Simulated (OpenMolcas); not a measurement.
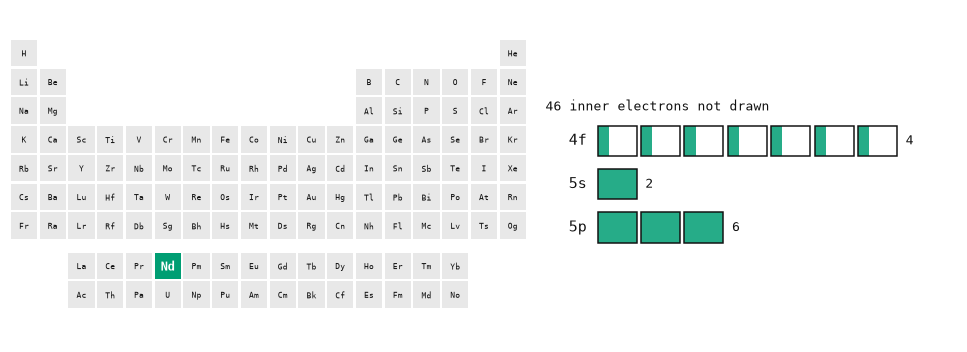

Left, the place of neodymium in the periodic table; right, the outer shells of the leading configuration of the lowest level: a box for each of the 2l + 1 orbitals, shaded by the share of the shell that is filled, with the electron count at the right.

## Run report: Nd²⁺, multiconfigurational calculation (part 1 of 2)

System: Nd²⁺, among 6 point charges of −1.5 e at 2.21 Å, trigonal antiprism (D3d), axial distortion 0.91, whose field is part of the energies.
Method: state-averaged CASSCF, active space 4 electrons in the shell 4f, basis ANO-RCC-VDZP, DKH2 scalar Hamiltonian, spin-orbit coupling by RASSI with atomic mean-field integrals (OpenMolcas).

## The input
```
&GATEWAY
Coord
1

Nd 0.0 0.0 0.0
Basis=ANO-RCC-VDZP
Group=XYZ
NoMove
AngMom=0.0 0.0 0.0
AMFI
XField
3 Angstrom 0
0.000000 1.688223 1.426184 -1.500000
1.462044 -0.844112 1.426184 -1.500000
1.462044 0.844112 -1.426184 -1.500000
&SEWARD
&RASSCF
FileOrb=start.orb
Symmetry=1
Spin=5
nActEl=4 0 0
Inactive=15 12
Ras2=0 7
CIRoot=35 35 1
SDav=35
CIMx=300
Iter=120 100
PrWF=0.3
OrbListing=Nothing
MaxOrb=0
SupSym
0
1
14 13 14 15 16 17 18 19 26 27 28 29 30 31 32
>>> COPY $Project.JobIph JOB001
&RASSCF
FileOrb=start.orb
Symmetry=1
Spin=3
nActEl=4 0 0
Inactive=15 12
Ras2=0 7
CIRoot=162 162 1
SDav=210
CIMx=300
Iter=120 100
PrWF=0.3
OrbListing=Nothing
MaxOrb=0
CIOnly
SupSym
0
1
14 13 14 15 16 17 18 19 26 27 28 29 30 31 32
>>> COPY $Project.JobIph JOB002
&RASSCF
FileOrb=start.orb
Symmetry=1
Spin=1
nActEl=4 0 0
Inactive=15 12
Ras2=0 7
CIRoot=162 162 1
SDav=196
CIMx=300
Iter=120 100
PrWF=0.3
OrbListing=Nothing
MaxOrb=0
CIOnly
SupSym
0
1
14 13 14 15 16 17 18 19 26 27 28 29 30 31 32
>>> COPY $Project.JobIph JOB003
&RASSI
NrOfJobIphs=3 33 106 31
1 2 3 4 5 6 7 8 9 10 11 12 13 14 15 16 17 18 19 20 21 22 23 24 25 26 27
28 29 30 31 32 33
1 2 3 4 5 6 7 8 9 10 11 12 13 14 15 16 17 18 19 20 21 22 23 24 25 26 27
28 29 30 31 32 33 34 35 36 37 38 39 40 41 42 43 44 45 46 47 48 49 50 51
52 53 54 55 56 57 58 59 60 61 62 63 64 65 66 67 68 69 70 71 72 73 74 75
76 77 78 79 80 81 82 83 84 85 86 87 88 89 90 91 92 93 94 95 96 97 98 99
100 101 102 103 104 105 106
1 2 3 4 5 6 7 8 9 10 11 12 13 14 15 16 17 18 19 20 21 22 23 24 25 26 27
28 29 30 31
IphNames
JOB001
JOB002
JOB003
EJob
SpinOrbit
DIPRint=1.0
SOCoupling=1000.0
Subsets=2
Property=9
'ANGMOM' 1 'ANGMOM' 2 'ANGMOM' 3 'MLTPL  1' 1 'MLTPL  1' 2 'MLTPL  1' 3
'AMFI' 1 'AMFI' 2 'AMFI' 3
SOProperty=3
'ANGMOM' 1 'ANGMOM' 2 'ANGMOM' 3
```

The file start.orb holds starting orbitals from an earlier step. A driver script formed the levels outside the program, from RASSI's spin-orbit matrix and the active-space energies, averaged over the components of each term or state.

## Output (extracts)
```
--- SEWARD ---
Basis set label: ND.ANO-RCC...7S6P4D2F1G.

      Electronic valence basis set:
      ------------------
      Associated Effective Charge  60.000000 au
      Associated Actual Charge     60.000000 au
      Nuclear Model: Point charge

      Shell  nPrim  nBasis  Cartesian Spherical Contaminant
         s      25       7        X
         p      22       6        X
         d      15       4                 X
         f      11       2                 X
         g       4       1                 X
                  Relativistic Douglas-Kroll-Hess integrals:
                    - DKH order of Hamiltonian: 2
                    - DKH order of Properties : 0
                  Atomic mean-field integrals
--- RASSCF ---
Wave function specifications:
      -----------------------------

      Number of closed shell electrons          54
      Number of electrons in active shells       4
      Max number of holes in RAS1 space          0
      Max nr of electrons in RAS3 space          0
      Number of inactive orbitals               27
      Number of active orbitals                  7
      Number of secondary orbitals              34
      Spin quantum number                      2.0
      State symmetry                             1
Orbital specifications:
      -----------------------

      Symmetry species                           1   2
                                                ag  au
      Frozen orbitals                            0   0
      Inactive orbitals                         15  12
      Active orbitals                            0   7
      RAS1 orbitals                              0   0
      RAS2 orbitals                              0   7
      RAS3 orbitals                              0   0
      Secondary orbitals                        21  13
      Deleted orbitals                           0   0
      Number of basis functions                 36  32
      Number of CSFs                            35
      Number of root(s) required                35
      Iter CI   SX   CI       RASSCF       Energy    max ROT     max BLB   max BLB  Level Ln srch  Step   QN
          iter iter root      energy       change     param      element    value   shift minimum  type update
 Nr of preliminary CI iterations:   1
      Total energies have been shifted. Add                -9000.00 au
        1   1    9    0  -619.71165154    0.00E+00   7.03E-02   10  23 2  4.63E-02*  0.00   0.00    SX    NO
        2   1    9    0  -619.71324846   -1.60E-03* -5.45E-02   11  24 1 -5.40E-02*  0.00   0.00    SX    NO
        3   1    9    0  -619.71479607   -1.55E-03*  5.21E-02   12  25 1  5.00E-02*  0.00   0.00    SX    NO
        4   1    9    0  -619.71454626    2.50E-04* -5.05E-02   10  23 1 -4.94E-02*  0.00   0.00    SX    NO
        5   1    9    0  -619.71575355   -1.21E-03*  2.16E-02   10  23 1  4.69E-02*  0.00   0.52    LS   YES
        6   1    8    0  -619.72254632   -6.79E-03* -2.05E-03   12  25 1  6.17E-03*  0.00   1.13    QN   YES
        7   1    6    0  -619.72263819   -9.19E-05* -7.25E-05   12  25 1  2.76E-04*  0.00   1.04    QN   YES
        8   1    5    0  -619.72263838   -1.83E-07* -8.96E-06   10  20 2 -1.65E-05   0.00   1.02    QN   YES
        9   1    4    0  -619.72263838   -6.69E-10  -2.56E-06   12  22 2  3.96E-06   0.00   1.26    QN   YES
      Convergence after  9 iterations
       10   1    4    0  -619.72263838   -4.00E-11  -2.56E-06   12  22 2  3.01E-07   0.00   1.26    QN   YES
      Natural orbitals and occupation numbers for root  1
      sym 2:   0.830864   0.293773   0.798608   0.188359   0.830864   0.293772   0.763759
      Natural orbitals and occupation numbers for root  2
      sym 2:   0.821135   0.379748   0.402569   0.599802   0.962178   0.181137   0.653431
      Natural orbitals and occupation numbers for root  3
      sym 2:   0.592373   0.826280   0.963592   0.175575   0.408397   0.642874   0.390909
::    RASSCF root number  1 Total energy:  -9619.78702132
::    RASSCF root number  2 Total energy:  -9619.78662543
::    RASSCF root number  3 Total energy:  -9619.78662543
::    RASSCF root number  4 Total energy:  -9619.78563772
::    RASSCF root number  5 Total energy:  -9619.78563772
::    RASSCF root number  6 Total energy:  -9619.78454564
::    RASSCF root number  7 Total energy:  -9619.78430213
::    RASSCF root number  8 Total energy:  -9619.78176028
::    RASSCF root number  9 Total energy:  -9619.78176028
::    RASSCF root number 10 Total energy:  -9619.78090859
::    RASSCF root number 11 Total energy:  -9619.78084997
::    RASSCF root number 12 Total energy:  -9619.78076976
::    RASSCF root number 13 Total energy:  -9619.78076976
::    RASSCF root number 14 Total energy:  -9619.72759687
::    RASSCF root number 15 Total energy:  -9619.72749356
::    RASSCF root number 16 Total energy:  -9619.72357427
::    RASSCF root number 17 Total energy:  -9619.72320497
::    RASSCF root number 18 Total energy:  -9619.72320497
::    RASSCF root number 19 Total energy:  -9619.72114749
::    RASSCF root number 20 Total energy:  -9619.72114749
::    RASSCF root number 21 Total energy:  -9619.72041182
::    RASSCF root number 22 Total energy:  -9619.69096160
::    RASSCF root number 23 Total energy:  -9619.68932561
::    RASSCF root number 24 Total energy:  -9619.68914840
::    RASSCF root number 25 Total energy:  -9619.68914840
::    RASSCF root number 26 Total energy:  -9619.68752093
::    RASSCF root number 27 Total energy:  -9619.68752093
::    RASSCF root number 28 Total energy:  -9619.68392984
::    RASSCF root number 29 Total energy:  -9619.68388431
::    RASSCF root number 30 Total energy:  -9619.68388431
--- RASSCF ---
Wave function specifications:
      -----------------------------

      Number of closed shell electrons          54
      Number of electrons in active shells       4
      Max number of holes in RAS1 space          0
      Max nr of electrons in RAS3 space          0
      Number of inactive orbitals               27
      Number of active orbitals                  7
      Number of secondary orbitals              34
      Spin quantum number                      1.0
      State symmetry                             1
Orbital specifications:
      -----------------------

      Symmetry species                           1   2
                                                ag  au
      Frozen orbitals                            0   0
      Inactive orbitals                         15  12
      Active orbitals                            0   7
      RAS1 orbitals                              0   0
      RAS2 orbitals                              0   7
      RAS3 orbitals                              0   0
      Secondary orbitals                        21  13
      Deleted orbitals                           0   0
      Number of basis functions                 36  32
      Number of CSFs                           210
      Number of root(s) required               162
      Iter CI   SX   CI       RASSCF       Energy    max ROT     max BLB   max BLB  Level Ln srch  Step   QN
          iter iter root      energy       change     param      element    value   shift minimum  type update
 Nr of preliminary CI iterations:   1
        1   1    0    0 -9619.64094511    0.00E+00   0.00E+00   17  30 2 -6.92E-03*  0.00   0.00    SX    NO
      Natural orbitals and occupation numbers for root  1
      sym 2:   0.562038   0.561589   0.649451   0.606701   0.469513   0.477777   0.672932
      Natural orbitals and occupation numbers for root  2
      sym 2:   0.562718   0.560906   0.606696   0.649450   0.477806   0.469491   0.672932
      Natural orbitals and occupation numbers for root  3
      sym 2:   0.424573   0.495393   0.602778   0.638032   0.638035   0.495394   0.705795
::    RASSCF root number  1 Total energy:  -9619.71270437
::    RASSCF root number  2 Total energy:  -9619.71270437
::    RASSCF root number  3 Total energy:  -9619.71270074
::    RASSCF root number  4 Total energy:  -9619.71266237
::    RASSCF root number  5 Total energy:  -9619.71253614
::    RASSCF root number  6 Total energy:  -9619.71253614
::    RASSCF root number  7 Total energy:  -9619.71220669
::    RASSCF root number  8 Total energy:  -9619.71220669
::    RASSCF root number  9 Total energy:  -9619.71207928
::    RASSCF root number 10 Total energy:  -9619.71185709
::    RASSCF root number 11 Total energy:  -9619.71185709
::    RASSCF root number 12 Total energy:  -9619.71180344
::    RASSCF root number 13 Total energy:  -9619.71179515
::    RASSCF root number 14 Total energy:  -9619.71177752
::    RASSCF root number 15 Total energy:  -9619.71177752
::    RASSCF root number 16 Total energy:  -9619.69663295
::    RASSCF root number 17 Total energy:  -9619.69641239
::    RASSCF root number 18 Total energy:  -9619.69641239
::    RASSCF root number 19 Total energy:  -9619.69541348
::    RASSCF root number 20 Total energy:  -9619.69541348
::    RASSCF root number 21 Total energy:  -9619.69243133
::    RASSCF root number 22 Total energy:  -9619.69189731
::    RASSCF root number 23 Total energy:  -9619.69029733
::    RASSCF root number 24 Total energy:  -9619.69029733
::    RASSCF root number 25 Total energy:  -9619.68926091
::    RASSCF root number 26 Total energy:  -9619.68926091
::    RASSCF root number 27 Total energy:  -9619.68839342
::    RASSCF root number 28 Total energy:  -9619.68820624
::    RASSCF root number 29 Total energy:  -9619.68820624
::    RASSCF root number 30 Total energy:  -9619.68780715
--- RASSCF ---
Wave function specifications:
      -----------------------------

      Number of closed shell electrons          54
      Number of electrons in active shells       4
      Max number of holes in RAS1 space          0
      Max nr of electrons in RAS3 space          0
      Number of inactive orbitals               27
      Number of active orbitals                  7
      Number of secondary orbitals              34
      Spin quantum number                      0.0
      State symmetry                             1
Orbital specifications:
      -----------------------

      Symmetry species                           1   2
                                                ag  au
      Frozen orbitals                            0   0
      Inactive orbitals                         15  12
      Active orbitals                            0   7
      RAS1 orbitals                              0   0
      RAS2 orbitals                              0   7
      RAS3 orbitals                              0   0
      Secondary orbitals                        21  13
      Deleted orbitals                           0   0
      Number of basis functions                 36  32
      Number of CSFs                           196
      Number of root(s) required               162
      Iter CI   SX   CI       RASSCF       Energy    max ROT     max BLB   max BLB  Level Ln srch  Step   QN
          iter iter root      energy       change     param      element    value   shift minimum  type update
 Nr of preliminary CI iterations:   1
        1   1    0    0 -9619.58017000    0.00E+00   0.00E+00   17  30 2 -1.19E-02*  0.00   0.00    SX    NO
      Natural orbitals and occupation numbers for root  1
      sym 2:   0.775746   0.438508   0.147819   0.691065   0.691137   0.438770   0.816954
      Natural orbitals and occupation numbers for root  2
      sym 2:   0.775746   0.438770   0.147819   0.691136   0.816954   0.438508   0.691065
      Natural orbitals and occupation numbers for root  3
      sym 2:   0.228050   0.632476   0.676475   0.867180   0.226479   0.632604   0.736735
::    RASSCF root number  1 Total energy:  -9619.67270944
::    RASSCF root number  2 Total energy:  -9619.67270944
::    RASSCF root number  3 Total energy:  -9619.67113432
::    RASSCF root number  4 Total energy:  -9619.67113432
::    RASSCF root number  5 Total energy:  -9619.66974618
::    RASSCF root number  6 Total energy:  -9619.66973711
::    RASSCF root number  7 Total energy:  -9619.66837503
::    RASSCF root number  8 Total energy:  -9619.66837503
::    RASSCF root number  9 Total energy:  -9619.66732324
::    RASSCF root number 10 Total energy:  -9619.66732324
::    RASSCF root number 11 Total energy:  -9619.66680061
::    RASSCF root number 12 Total energy:  -9619.66651025
::    RASSCF root number 13 Total energy:  -9619.66615403
::    RASSCF root number 14 Total energy:  -9619.66615403
::    RASSCF root number 15 Total energy:  -9619.66569875
::    RASSCF root number 16 Total energy:  -9619.66569875
::    RASSCF root number 17 Total energy:  -9619.66550599
::    RASSCF root number 18 Total energy:  -9619.65744821
::    RASSCF root number 19 Total energy:  -9619.65744821
::    RASSCF root number 20 Total energy:  -9619.65519225
::    RASSCF root number 21 Total energy:  -9619.65418172
::    RASSCF root number 22 Total energy:  -9619.65418172
::    RASSCF root number 23 Total energy:  -9619.65237588
::    RASSCF root number 24 Total energy:  -9619.65007282
::    RASSCF root number 25 Total energy:  -9619.65007281
::    RASSCF root number 26 Total energy:  -9619.64403033
::    RASSCF root number 27 Total energy:  -9619.64403032
::    RASSCF root number 28 Total energy:  -9619.64150835
::    RASSCF root number 29 Total energy:  -9619.64150835
::    RASSCF root number 30 Total energy:  -9619.64106228
```

(Continued in part 2.) Outcome of the run: converged.

The OpenMolcas run behind this needed 47 s on one thread (processor not recorded).
